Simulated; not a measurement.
# Geometry relaxation, with input and output: C₂H₄B₂

The run: geometry relaxation of C₂H₄B₂. Method and program: RKS PBE0-D4/def2-TZVP.

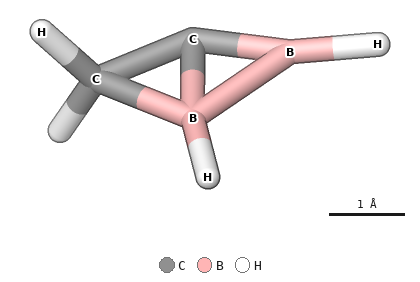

Figure 1. The starting structure (stick view, seen at a tilt).

## Results in brief

- outcome: converged
- total energy: −3486.2427 eV
- mean-field energy: −3486.1388 eV
- dispersion energy: −0.1039 eV
- SCF solution under orbital rotations: stable
- largest force (length of the vector) at the end: 0.005 eV/Å
- dipole moment: 0.93 D
- hardware: 2 threads of Arm Neoverse V2, 95 GiB of memory available, shared host
- wall time: 17 s (CPU time 32 s)
- peak memory: 0.24 GiB

## The input
```yaml
crystal:
  periodic: [false, false, false]
  atoms:
    - {symbol: C, position_ang: [-0.460433, 0.531257, -0.124020]}
    - {symbol: C, position_ang: [0.880975, 0.280130, 0.353633]}
    - {symbol: B, position_ang: [1.614364, -0.793410, 0.847353]}
    - {symbol: B, position_ang: [-0.041607, -0.952006, 0.372686]}
    - {symbol: H, position_ang: [-0.617751, 0.693208, -1.207507]}
    - {symbol: H, position_ang: [-1.150076, 1.119625, 0.510880]}
    - {symbol: H, position_ang: [2.492580, -1.472616, 1.288597]}
    - {symbol: H, position_ang: [-0.594823, -2.014616, 0.462077]}
basis:
  gaussian: {orbitals: def2-TZVP}
hamiltonian: {xc: pbe0, dispersion: d4}
relax: {f_tol: 0.005, max_steps: 200}
```

Command:
```bash
dft run in.yaml --threads 2 --pin off --events-out ev --progress --plain --max-ram 4352MiB
```

## What the program printed
```
Functional definition: PBE0
  name "PBE0"
  cite "Adamo & Barone, J. Chem. Phys. 110, 6158 (1999) doi:10.1063/1.478522"
  cite "Perdew, Burke & Ernzerhof, Phys. Rev. Lett. 77, 3865 (1996) doi:10.1103/PhysRevLett.77.3865"
  parent pbe
  parameter a = 0.25
  parameter kappa = 0.804
  parameter beta = 0.06672455060314922
  exchange = (1 - a)*pbe_x(kappa = kappa, mu = beta*pi^2/3) + a*exact_x
  correlation = pbe_c(beta = beta)
874 factors; their error is unknown
mean field evaluation 1: about -3479.2705 eV, gradient 5.2e1 eV
mean field evaluation 2: about -3472.5496 eV, gradient 7.0e1 eV
mean field evaluation 4: about -3486.0487 eV, gradient 4.3e0 eV
mean field evaluation 8: about -3486.0959 eV, gradient 3.5e-1 eV
mean field -3486.09610907 eV, -128.1116690475 hartree, gradient 5.1e-5 eV, S^2 0.000000; 0 other end points of the search recorded, 0 dependent functions left out
the calculation of the forces begins
reference -3486.09614146 eV, -128.1116702377 hartree; 13, 13 occupied and 135, 135 virtual orbitals, 874 factors
relax step   1: F+E_penalty+E_count = -3486.19971364 eV  Δ(F+E_penalty+E_count) = +0.000e0 eV  max|allowed force component| = 8.204e-1 eV/Å  Δτ_max = 0.0000 Å  (26 SCF iters, accepted)
these checks for a lower state are left out or cut short: starts, cluster_reference, orbital_swaps, neighbouring_geometries, increment
874 factors; their error is unknown
mean field evaluation 16: about -3486.1287 eV, gradient 1.6e0 eV
mean field -3486.13389052 eV, -128.1130574901 hartree, gradient 1.4e-5 eV, S^2 0.000000; 0 other end points of the search recorded, 0 dependent functions left out
the calculation of the forces begins
reference -3486.13392280 eV, -128.1130586765 hartree; 13, 13 occupied and 135, 135 virtual orbitals, 874 factors
relax step   2: F+E_penalty+E_count = -3486.23767995 eV  Δ(F+E_penalty+E_count) = -3.797e-2 eV  max|allowed force component| = 3.853e-1 eV/Å  Δτ_max = 0.0290 Å  (33 SCF iters, accepted)
these checks for a lower state are left out or cut short: starts, cluster_reference, orbital_swaps, neighbouring_geometries, increment
874 factors; their error is unknown
mean field -3486.13823824 eV, -128.1132172660 hartree, gradient 1.3e-5 eV, S^2 0.000000; 0 other end points of the search recorded, 0 dependent functions left out
the calculation of the forces begins
reference -3486.13827047 eV, -128.1132184504 hartree; 13, 13 occupied and 135, 135 virtual orbitals, 874 factors
relax step   3: F+E_penalty+E_count = -3486.24210802 eV  Δ(F+E_penalty+E_count) = -4.428e-3 eV  max|allowed force component| = 7.179e-2 eV/Å  Δτ_max = 0.0107 Å  (33 SCF iters, accepted)
these checks for a lower state are left out or cut short: starts, cluster_reference, orbital_swaps, neighbouring_geometries, increment
874 factors; their error is unknown
mean field evaluation 32: about -3486.1384 eV, gradient 3.4e-1 eV
mean field -3486.13863101 eV, -128.1132317000 hartree, gradient 1.3e-5 eV, S^2 0.000000; 0 other end points of the search recorded, 0 dependent functions left out
the calculation of the forces begins
reference -3486.13866325 eV, -128.1132328848 hartree; 13, 13 occupied and 135, 135 virtual orbitals, 874 factors
relax step   4: F+E_penalty+E_count = -3486.24250502 eV  Δ(F+E_penalty+E_count) = -3.970e-4 eV  max|allowed force component| = 3.201e-2 eV/Å  Δτ_max = 0.0081 Å  (34 SCF iters, accepted)
these checks for a lower state are left out or cut short: starts, cluster_reference, orbital_swaps, neighbouring_geometries, increment
874 factors; their error is unknown
mean field -3486.13874780 eV, -128.1132359920 hartree, gradient 1.3e-5 eV, S^2 0.000000; 0 other end points of the search recorded, 0 dependent functions left out
the calculation of the forces begins
reference -3486.13878005 eV, -128.1132371770 hartree; 13, 13 occupied and 135, 135 virtual orbitals, 874 factors
relax step   5: F+E_penalty+E_count = -3486.24262196 eV  Δ(F+E_penalty+E_count) = -1.169e-4 eV  max|allowed force component| = 3.254e-2 eV/Å  Δτ_max = 0.0058 Å  (33 SCF iters, accepted)
these checks for a lower state are left out or cut short: starts, cluster_reference, orbital_swaps, neighbouring_geometries, increment
874 factors; their error is unknown
mean field -3486.13878838 eV, -128.1132374833 hartree, gradient 1.3e-5 eV, S^2 0.000000; 0 other end points of the search recorded, 0 dependent functions left out
the calculation of the forces begins
reference -3486.13882063 eV, -128.1132386684 hartree; 13, 13 occupied and 135, 135 virtual orbitals, 874 factors
relax step   6: F+E_penalty+E_count = -3486.24266441 eV  Δ(F+E_penalty+E_count) = -4.245e-5 eV  max|allowed force component| = 1.464e-2 eV/Å  Δτ_max = 0.0033 Å  (34 SCF iters, accepted)
these checks for a lower state are left out or cut short: starts, cluster_reference, orbital_swaps, neighbouring_geometries, increment
874 factors; their error is unknown
mean field -3486.13879793 eV, -128.1132378343 hartree, gradient 1.3e-5 eV, S^2 0.000000; 0 other end points of the search recorded, 0 dependent functions left out
the calculation of the forces begins
reference -3486.13883018 eV, -128.1132390195 hartree; 13, 13 occupied and 135, 135 virtual orbitals, 874 factors
relax step   7: F+E_penalty+E_count = -3486.24267523 eV  Δ(F+E_penalty+E_count) = -1.083e-5 eV  max|allowed force component| = 3.375e-3 eV/Å  Δτ_max = 0.0014 Å  (34 SCF iters, accepted)
874 factors; their error is unknown
mean field evaluation 64: about -3486.1388 eV, gradient 1.3e-5 eV
```

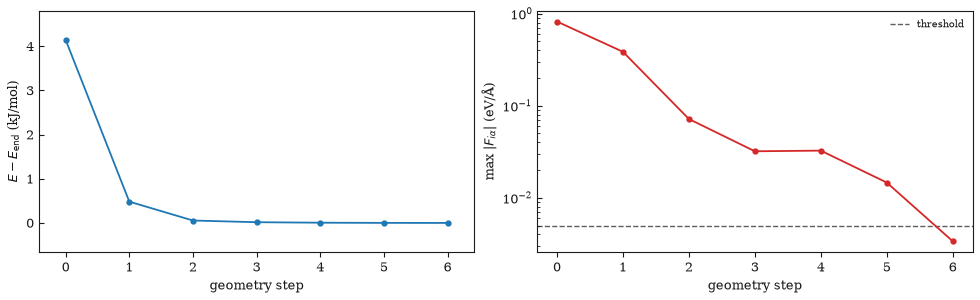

Figure 2. Progress of the relaxation, step by step (the first geometry is step 0 here and step 1 in the log).

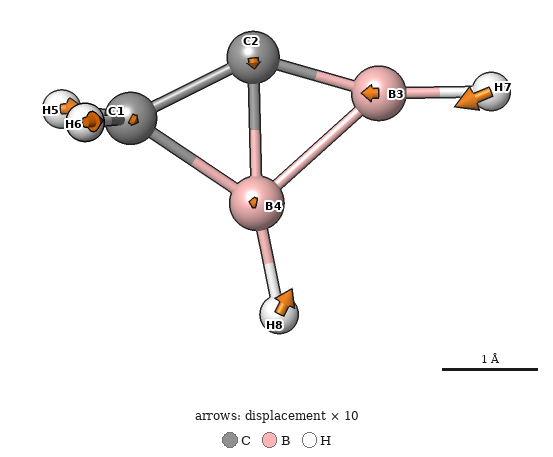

Figure 3. The starting structure with the displacements as orange arrows, magnified 10 times (ball-and-stick view, seen at a tilt). The two geometries are laid on each other by the best rigid fit. H7 moves most after the best rigid fit: 0.043 Å. Largest moves by element: H 0.043 Å, B 0.020 Å, C 0.013 Å. Among the contacts that change: C2–B3 1.391 → 1.367 Å, B4–H8 1.201 → 1.180 Å, B3–H7 1.195 → 1.174 Å, C1–B4 1.619 → 1.601 Å. After 6 geometry steps the energy has fallen by 4.15 kJ/mol. Largest force component: 0.82 eV/Å at the start, 0.0034 eV/Å at the end. (Atoms are counted from 1 in the order of the input.)

```
mean field -3486.13879793 eV, -128.1132378343 hartree, gradient 1.3e-5 eV, S^2 0.000000; 1 other end points of the search recorded, 0 dependent functions left out
the calculation of the forces begins
reference -3486.13883018 eV, -128.1132390195 hartree; 13, 13 occupied and 135, 135 virtual orbitals, 874 factors
Total energy: -3486.24270748 eV, -128.1170564399 hartree
Atom 0 at    -0.456716     0.522177    -0.120922 Å, force    -0.003090     0.002800    -0.002267 eV/Å
Atom 1 at     0.873818     0.269112     0.354655 Å, force     0.000658    -0.003375     0.000575 eV/Å
Atom 2 at     1.600271    -0.781787     0.840121 Å, force     0.003141     0.000016     0.000822 eV/Å
Atom 3 at    -0.046898    -0.945518     0.368952 Å, force     0.001343    -0.000733     0.002199 eV/Å
Atom 4 at    -0.603987     0.685878    -1.186588 Å, force    -0.000803     0.000896     0.001016 eV/Å
Atom 5 at    -1.129163     1.104422     0.505920 Å, force    -0.000887    -0.000718    -0.001506 eV/Å
Atom 6 at     2.453157    -1.462552     1.273378 Å, force    -0.000324    -0.000536    -0.000165 eV/Å
Atom 7 at    -0.567252    -2.000159     0.468181 Å, force    -0.000036     0.001650    -0.000675 eV/Å
Dipole moment:    -0.182476    -0.048235    -0.044731 e Å
```

## Trajectory as extended XYZ (Å, eV, eV/Å), 7 frames, from step=1 to step=7
```
8
Properties=species:S:1:pos:R:3:forces:R:3 step=1 energy=-3486.19971
C    -0.4604    0.5313   -0.1240   -0.0067   0.0427  -0.0175
C     0.8810    0.2801    0.3536    0.0468  -0.8204   0.2211
B     1.6144   -0.7934    0.8474   -0.3646   0.4945  -0.2347
B    -0.0416   -0.9520    0.3727   -0.0677  -0.0381  -0.0141
H    -0.6178    0.6932   -1.2075    0.1216  -0.0968   0.5909
H    -1.1501    1.1196    0.5109    0.4043  -0.3263  -0.3217
H     2.4926   -1.4726    1.2886   -0.3767   0.2965  -0.1920
H    -0.5948   -2.0146    0.4621    0.2430   0.4478  -0.0319
8
Properties=species:S:1:pos:R:3:forces:R:3 step=2 energy=-3486.23768
C    -0.4560    0.5231   -0.1209    0.0242   0.0151   0.0029
C     0.8778    0.2741    0.3549   -0.0853  -0.3853   0.0687
B     1.6030   -0.7875    0.8423   -0.0953   0.1701  -0.0710
B    -0.0442   -0.9531    0.3721    0.0475   0.1488  -0.0231
H    -0.6057    0.6866   -1.1914    0.0266  -0.0339   0.1644
H    -1.1336    1.1069    0.5078    0.1059  -0.0966  -0.0900
H     2.4714   -1.4564    1.2771   -0.1019   0.0661  -0.0479
H    -0.5894   -2.0022    0.4618    0.0783   0.1158  -0.0039
8
Properties=species:S:1:pos:R:3:forces:R:3 step=3 energy=-3486.24211
C    -0.4540    0.5214   -0.1199    0.0201  -0.0063   0.0071
C     0.8759    0.2697    0.3552   -0.0568  -0.0713   0.0002
B     1.5987   -0.7856    0.8406    0.0294   0.0308   0.0014
B    -0.0438   -0.9495    0.3710    0.0085   0.0718  -0.0146
H    -0.6033    0.6822   -1.1853   -0.0010   0.0037  -0.0137
H    -1.1285    1.1007    0.5068   -0.0079   0.0085   0.0081
H     2.4619   -1.4530    1.2736   -0.0022  -0.0191   0.0040
H    -0.5837   -1.9944    0.4616    0.0098  -0.0180   0.0076
8
Properties=species:S:1:pos:R:3:forces:R:3 step=4 energy=-3486.24251
C    -0.4543    0.5225   -0.1203   -0.0320  -0.0033  -0.0093
C     0.8743    0.2690    0.3549    0.0239  -0.0191   0.0123
B     1.5998   -0.7837    0.8404    0.0057   0.0233  -0.0039
B    -0.0442   -0.9475    0.3705   -0.0225   0.0058  -0.0086
H    -0.6040    0.6837   -1.1860    0.0057   0.0015   0.0000
H    -1.1295    1.1020    0.5062    0.0052   0.0023   0.0025
H     2.4577   -1.4578    1.2734    0.0045  -0.0112   0.0041
H    -0.5765   -1.9967    0.4646    0.0096   0.0005   0.0029
8
Properties=species:S:1:pos:R:3:forces:R:3 step=5 energy=-3486.24262
C    -0.4558    0.5223   -0.1207   -0.0225  -0.0014  -0.0067
C     0.8732    0.2685    0.3547    0.0325   0.0078   0.0080
B     1.6003   -0.7822    0.8402    0.0090  -0.0021   0.0034
B    -0.0453   -0.9469    0.3699   -0.0243  -0.0005  -0.0072
H    -0.6038    0.6854   -1.1864    0.0014  -0.0021   0.0030
H    -1.1292    1.1038    0.5060    0.0024  -0.0032  -0.0005
H     2.4554   -1.4605    1.2734   -0.0031   0.0012  -0.0013
H    -0.5715   -1.9989    0.4666    0.0046   0.0003   0.0013
8
Properties=species:S:1:pos:R:3:forces:R:3 step=6 energy=-3486.24266
C    -0.4563    0.5227   -0.1209   -0.0100  -0.0104  -0.0003
C     0.8736    0.2689    0.3548    0.0146   0.0097   0.0023
B     1.6009   -0.7814    0.8402   -0.0032  -0.0055   0.0004
B    -0.0464   -0.9457    0.3694   -0.0056  -0.0004  -0.0021
H    -0.6041    0.6855   -1.1867    0.0012   0.0020   0.0016
H    -1.1297    1.1038    0.5059    0.0024   0.0017  -0.0014
H     2.4535   -1.4627    1.2733   -0.0006   0.0030  -0.0009
H    -0.5684   -1.9995    0.4678    0.0011   0.0000   0.0004
8
Properties=species:S:1:pos:R:3:forces:R:3 step=7 energy=-3486.24267
C    -0.4567    0.5222   -0.1209   -0.0031   0.0028  -0.0023
C     0.8738    0.2691    0.3547    0.0007  -0.0034   0.0006
B     1.6003   -0.7818    0.8401    0.0031   0.0000   0.0008
B    -0.0469   -0.9455    0.3690    0.0013  -0.0007   0.0022
H    -0.6040    0.6859   -1.1866   -0.0008   0.0009   0.0010
H    -1.1292    1.1044    0.5059   -0.0009  -0.0007  -0.0015
H     2.4532   -1.4626    1.2734   -0.0003  -0.0005  -0.0002
H    -0.5673   -2.0002    0.4682    0.0000   0.0016  -0.0007
```
